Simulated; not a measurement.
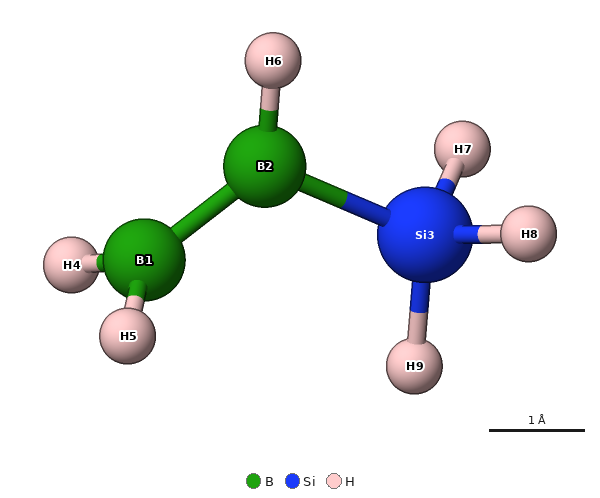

**Figure 1.** The starting structure (ball-and-stick view, seen at a tilt; atoms are numbered from 1 in the order of the input). Bond lengths as drawn: B–B 1.61 Å, B–H 1.20 Å, B–Si 2.03 Å and H–Si 1.49 Å.

**Molecular dynamics of B2SiH6 (part 1 of 2)**

The run: molecular dynamics of B2SiH6, SMILES BB[SiH3]. Method and program: RKS BLYP-d3bjatm/6-31G*.

The geometry comes from this level: PBE0-D4/def2-TZVP. Figures and captions count atoms from 1; the log counts them from 0 in places.

## Input
```yaml
crystal:
  periodic: [false, false, false]
  atoms:
    - {symbol: B, position_ang: [-1.223492, 0.956186, -0.749963]}
    - {symbol: B, position_ang: [0.327521, 0.568608, -0.579942]}
    - {symbol: Si, position_ang: [0.742637, -0.902988, 0.748655]}
    - {symbol: H, position_ang: [-1.939692, 0.375726, -1.519536]}
    - {symbol: H, position_ang: [-1.755695, 1.764263, -0.038719]}
    - {symbol: H, position_ang: [1.280647, 1.033506, -1.134736]}
    - {symbol: H, position_ang: [1.445531, -2.005386, 0.033436]}
    - {symbol: H, position_ang: [1.656729, -0.356483, 1.791138]}
    - {symbol: H, position_ang: [-0.445686, -1.479731, 1.432468]}
basis:
  gaussian: {orbitals: "6-31G*"}
hamiltonian: {xc: {name: BLYP}, dispersion: d3bjatm}
md: {timestep: 0.5 fs, n_steps: 50, ensemble: nvt_langevin, temperature: 500, initial_velocities: maxwell_boltzmann, friction: 0.01, seed: 321}
```

Run as:
```bash
dft run in.yaml --threads 2 --pin off --events-out ev --progress --plain --max-ram 4352MiB
```

## What the program printed
```
Functional definition: BLYP
  name "BLYP"
  cite "Becke, Phys. Rev. A 38, 3098 (1988) doi:10.1103/PhysRevA.38.3098"
  cite "Lee, Yang & Parr, Phys. Rev. B 37, 785 (1988) doi:10.1103/PhysRevB.37.785"
  parameter beta = 0.0042
  parameter a = 0.04918
  parameter b = 0.132
  parameter c = 0.2533
  parameter d = 0.349
  exchange = b88_x(beta = beta)
  correlation = lyp_c(a = a, b = b, c = c, d = d)
760 factors; their error is unknown
mean field evaluation 1: about -9322.0440 eV, gradient 2.3e1 eV
mean field evaluation 2: about -9322.6312 eV, gradient 2.0e1 eV
mean field evaluation 4: about -9324.1735 eV, gradient 6.6e-1 eV
mean field evaluation 8: about -9324.1025 eV, gradient 2.2e-1 eV
mean field -9324.10260648 eV, -342.6544506846 hartree, gradient 4.7e-5 eV, S^2 0.000000; 0 other end points of the search recorded, 0 dependent functions left out
the calculation of the forces begins
reference -9324.10294051 eV, -342.6544629596 hartree; 15, 15 occupied and 46, 46 virtual orbitals, 760 factors
md step     0: t =     0.00 fs  T =   444.4 K  F+E_penalty+E_count = -9324.42479428 eV  E_kin = 0.517040 eV  (24 SCF iters)
these checks for a lower state are left out or cut short: starts, cluster_reference, orbital_swaps, neighbouring_geometries, increment
760 factors; their error is unknown
mean field evaluation 16: about -9324.1633 eV, gradient 7.9e-1 eV
mean field -9324.09357825 eV, -342.6541189031 hartree, gradient 1.5e-5 eV, S^2 0.000000; 0 other end points of the search recorded, 0 dependent functions left out
the calculation of the forces begins
reference -9324.09391234 eV, -342.6541311805 hartree; 15, 15 occupied and 46, 46 virtual orbitals, 760 factors
md step     1: t =     0.50 fs  T =   438.5 K  F+E_penalty+E_count = -9324.41547973 eV  E_kin = 0.510135 eV  (28 SCF iters, 3 dispersion substeps)
[... from here on the SCF iterations and repeated set-up lines of each step are left out, up to the last step ...]
md step     2: t =     1.00 fs  T =   386.5 K  F+E_penalty+E_count = -9324.38776353 eV  E_kin = 0.449628 eV  (28 SCF iters, 3 dispersion substeps)
md step     3: t =     1.50 fs  T =   366.7 K  F+E_penalty+E_count = -9324.34784277 eV  E_kin = 0.426627 eV  (27 SCF iters, 3 dispersion substeps)
md step     4: t =     2.00 fs  T =   326.7 K  F+E_penalty+E_count = -9324.30267450 eV  E_kin = 0.380081 eV  (28 SCF iters, 3 dispersion substeps)
md step     5: t =     2.50 fs  T =   292.7 K  F+E_penalty+E_count = -9324.26204848 eV  E_kin = 0.340481 eV  (28 SCF iters, 3 dispersion substeps)
md step     6: t =     3.00 fs  T =   291.2 K  F+E_penalty+E_count = -9324.23368908 eV  E_kin = 0.338723 eV  (28 SCF iters, 3 dispersion substeps)
md step     7: t =     3.50 fs  T =   265.7 K  F+E_penalty+E_count = -9324.21911719 eV  E_kin = 0.309142 eV  (28 SCF iters, 3 dispersion substeps)
md step     8: t =     4.00 fs  T =   246.4 K  F+E_penalty+E_count = -9324.21672693 eV  E_kin = 0.286655 eV  (28 SCF iters, 3 dispersion substeps)
md step     9: t =     4.50 fs  T =   228.0 K  F+E_penalty+E_count = -9324.22303476 eV  E_kin = 0.265205 eV  (28 SCF iters, 3 dispersion substeps)
md step    10: t =     5.00 fs  T =   253.5 K  F+E_penalty+E_count = -9324.23157596 eV  E_kin = 0.294942 eV  (28 SCF iters, 3 dispersion substeps)
md step    11: t =     5.50 fs  T =   252.2 K  F+E_penalty+E_count = -9324.23678817 eV  E_kin = 0.293396 eV  (27 SCF iters, 3 dispersion substeps)
md step    12: t =     6.00 fs  T =   276.5 K  F+E_penalty+E_count = -9324.23837503 eV  E_kin = 0.321691 eV  (28 SCF iters, 3 dispersion substeps)
md step    13: t =     6.50 fs  T =   267.0 K  F+E_penalty+E_count = -9324.23605865 eV  E_kin = 0.310639 eV  (28 SCF iters, 3 dispersion substeps)
md step    14: t =     7.00 fs  T =   250.0 K  F+E_penalty+E_count = -9324.22843171 eV  E_kin = 0.290800 eV  (28 SCF iters, 3 dispersion substeps)
md step    15: t =     7.50 fs  T =   249.9 K  F+E_penalty+E_count = -9324.21614433 eV  E_kin = 0.290758 eV  (28 SCF iters, 3 dispersion substeps)
md step    16: t =     8.00 fs  T =   252.2 K  F+E_penalty+E_count = -9324.20323567 eV  E_kin = 0.293417 eV  (27 SCF iters, 3 dispersion substeps)
md step    17: t =     8.50 fs  T =   258.3 K  F+E_penalty+E_count = -9324.19312380 eV  E_kin = 0.300517 eV  (26 SCF iters, 3 dispersion substeps)
md step    18: t =     9.00 fs  T =   251.8 K  F+E_penalty+E_count = -9324.18662561 eV  E_kin = 0.292929 eV  (28 SCF iters, 3 dispersion substeps)
md step    19: t =     9.50 fs  T =   227.2 K  F+E_penalty+E_count = -9324.18390210 eV  E_kin = 0.264254 eV  (28 SCF iters, 3 dispersion substeps)
md step    20: t =    10.00 fs  T =   228.3 K  F+E_penalty+E_count = -9324.18648791 eV  E_kin = 0.265608 eV  (27 SCF iters, 3 dispersion substeps)
md step    21: t =    10.50 fs  T =   254.1 K  F+E_penalty+E_count = -9324.19594611 eV  E_kin = 0.295621 eV  (28 SCF iters, 3 dispersion substeps)
md step    22: t =    11.00 fs  T =   256.0 K  F+E_penalty+E_count = -9324.21077157 eV  E_kin = 0.297779 eV  (28 SCF iters, 3 dispersion substeps)
md step    23: t =    11.50 fs  T =   260.0 K  F+E_penalty+E_count = -9324.22825187 eV  E_kin = 0.302465 eV  (28 SCF iters, 3 dispersion substeps)
md step    24: t =    12.00 fs  T =   266.2 K  F+E_penalty+E_count = -9324.24673085 eV  E_kin = 0.309652 eV  (28 SCF iters, 3 dispersion substeps)
md step    25: t =    12.50 fs  T =   295.5 K  F+E_penalty+E_count = -9324.26374025 eV  E_kin = 0.343741 eV  (27 SCF iters, 3 dispersion substeps)
md step    26: t =    13.00 fs  T =   309.9 K  F+E_penalty+E_count = -9324.27743443 eV  E_kin = 0.360527 eV  (27 SCF iters, 3 dispersion substeps)
md step    27: t =    13.50 fs  T =   299.7 K  F+E_penalty+E_count = -9324.28200110 eV  E_kin = 0.348606 eV  (28 SCF iters, 3 dispersion substeps)
md step    28: t =    14.00 fs  T =   280.7 K  F+E_penalty+E_count = -9324.27670917 eV  E_kin = 0.326553 eV  (27 SCF iters, 3 dispersion substeps)
md step    29: t =    14.50 fs  T =   273.0 K  F+E_penalty+E_count = -9324.26587107 eV  E_kin = 0.317582 eV  (27 SCF iters, 3 dispersion substeps)
md step    30: t =    15.00 fs  T =   248.5 K  F+E_penalty+E_count = -9324.25401850 eV  E_kin = 0.289122 eV  (28 SCF iters, 3 dispersion substeps)
md step    31: t =    15.50 fs  T =   249.2 K  F+E_penalty+E_count = -9324.24769359 eV  E_kin = 0.289919 eV  (27 SCF iters, 3 dispersion substeps)
md step    32: t =    16.00 fs  T =   252.4 K  F+E_penalty+E_count = -9324.24869045 eV  E_kin = 0.293583 eV  (28 SCF iters, 3 dispersion substeps)
md step    33: t =    16.50 fs  T =   247.4 K  F+E_penalty+E_count = -9324.25780394 eV  E_kin = 0.287760 eV  (27 SCF iters, 3 dispersion substeps)
md step    34: t =    17.00 fs  T =   246.2 K  F+E_penalty+E_count = -9324.27109917 eV  E_kin = 0.286417 eV  (27 SCF iters, 3 dispersion substeps)
md step    35: t =    17.50 fs  T =   248.0 K  F+E_penalty+E_count = -9324.28151447 eV  E_kin = 0.288558 eV  (27 SCF iters, 3 dispersion substeps)
md step    36: t =    18.00 fs  T =   252.3 K  F+E_penalty+E_count = -9324.28519958 eV  E_kin = 0.293517 eV  (24 SCF iters, 3 dispersion substeps)
md step    37: t =    18.50 fs  T =   265.8 K  F+E_penalty+E_count = -9324.28010269 eV  E_kin = 0.309261 eV  (28 SCF iters, 3 dispersion substeps)
md step    38: t =    19.00 fs  T =   258.3 K  F+E_penalty+E_count = -9324.26713785 eV  E_kin = 0.300502 eV  (27 SCF iters, 3 dispersion substeps)
md step    39: t =    19.50 fs  T =   235.3 K  F+E_penalty+E_count = -9324.24713792 eV  E_kin = 0.273719 eV  (28 SCF iters, 3 dispersion substeps)
md step    40: t =    20.00 fs  T =   209.2 K  F+E_penalty+E_count = -9324.22248298 eV  E_kin = 0.243322 eV  (28 SCF iters, 3 dispersion substeps)
md step    41: t =    20.50 fs  T =   188.9 K  F+E_penalty+E_count = -9324.19949048 eV  E_kin = 0.219792 eV  (28 SCF iters, 3 dispersion substeps)
md step    42: t =    21.00 fs  T =   166.9 K  F+E_penalty+E_count = -9324.18233204 eV  E_kin = 0.194115 eV  (28 SCF iters, 3 dispersion substeps)
md step    43: t =    21.50 fs  T =   150.5 K  F+E_penalty+E_count = -9324.17212376 eV  E_kin = 0.175083 eV  (28 SCF iters, 3 dispersion substeps)
md step    44: t =    22.00 fs  T =   136.7 K  F+E_penalty+E_count = -9324.16793758 eV  E_kin = 0.159064 eV  (28 SCF iters, 3 dispersion substeps)
md step    45: t =    22.50 fs  T =   127.1 K  F+E_penalty+E_count = -9324.16899761 eV  E_kin = 0.147867 eV  (28 SCF iters, 3 dispersion substeps)
md step    46: t =    23.00 fs  T =   120.0 K  F+E_penalty+E_count = -9324.17564765 eV  E_kin = 0.139651 eV  (28 SCF iters, 3 dispersion substeps)
md step    47: t =    23.50 fs  T =   144.7 K  F+E_penalty+E_count = -9324.18927589 eV  E_kin = 0.168294 eV  (28 SCF iters, 3 dispersion substeps)
md step    48: t =    24.00 fs  T =   161.4 K  F+E_penalty+E_count = -9324.20724795 eV  E_kin = 0.187742 eV  (28 SCF iters, 3 dispersion substeps)
md step    49: t =    24.50 fs  T =   171.0 K  F+E_penalty+E_count = -9324.22387550 eV  E_kin = 0.198886 eV  (28 SCF iters, 3 dispersion substeps)
these checks for a lower state are left out or cut short: starts, cluster_reference, orbital_swaps, neighbouring_geometries, increment
760 factors; their error is unknown
mean field -9323.91579632 eV, -342.6475855377 hartree, gradient 1.8e-5 eV, S^2 0.000000; 0 other end points of the search recorded, 0 dependent functions left out
the calculation of the forces begins
reference -9323.91613392 eV, -342.6475979442 hartree; 15, 15 occupied and 46, 46 virtual orbitals, 760 factors
760 factors; their error is unknown
mean field evaluation 416: about -9323.9158 eV, gradient 2.3e-5 eV
mean field -9323.91579632 eV, -342.6475855377 hartree, gradient 1.8e-5 eV, S^2 0.000000; 1 other end points of the search recorded, 0 dependent functions left out
the calculation of the forces begins
reference -9323.91613392 eV, -342.6475979442 hartree; 15, 15 occupied and 46, 46 virtual orbitals, 760 factors
md step    50: t =    25.00 fs  T =   192.4 K  F+E_penalty+E_count = -9324.23573078 eV  E_kin = 0.223840 eV  (26 SCF iters, 3 dispersion substeps)
```

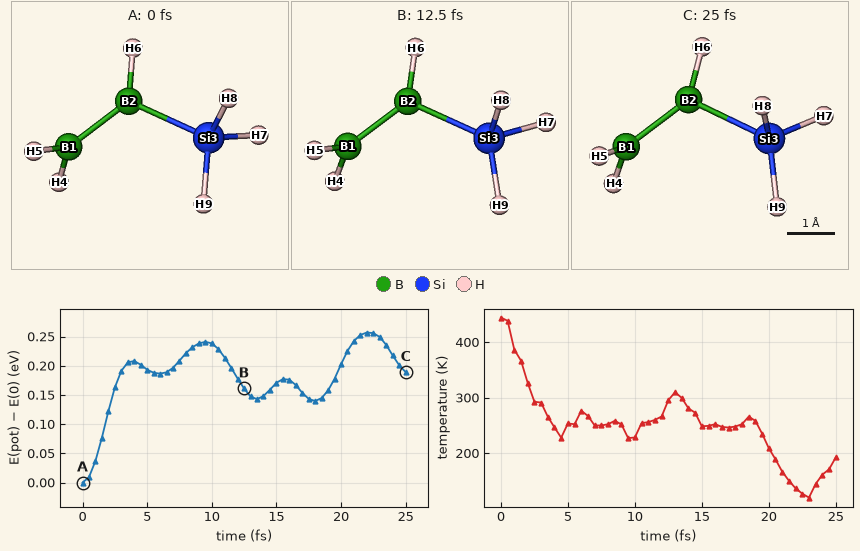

**Figure 2.** Frames of the molecular dynamics (ball-and-stick, seen at a tilt) above the curves, on which the letters mark them. The trajectory kept here has 51 frames over 25 fs. The temperature starts at 444 K, ranges from 120 to 444 K and averages 220 K over the second half. The potential energy ends 0.189 eV above its first value. After an unweighted best fit of the last frame on the first, the root-mean-square displacement is 0.28 Å, and H8 has moved furthest (0.50 Å).

The run behind this (9 atoms in its input) took 25 s of wall time on 2 threads of Intel Xeon Platinum 8581C. The host was shared, and the program was a development build.
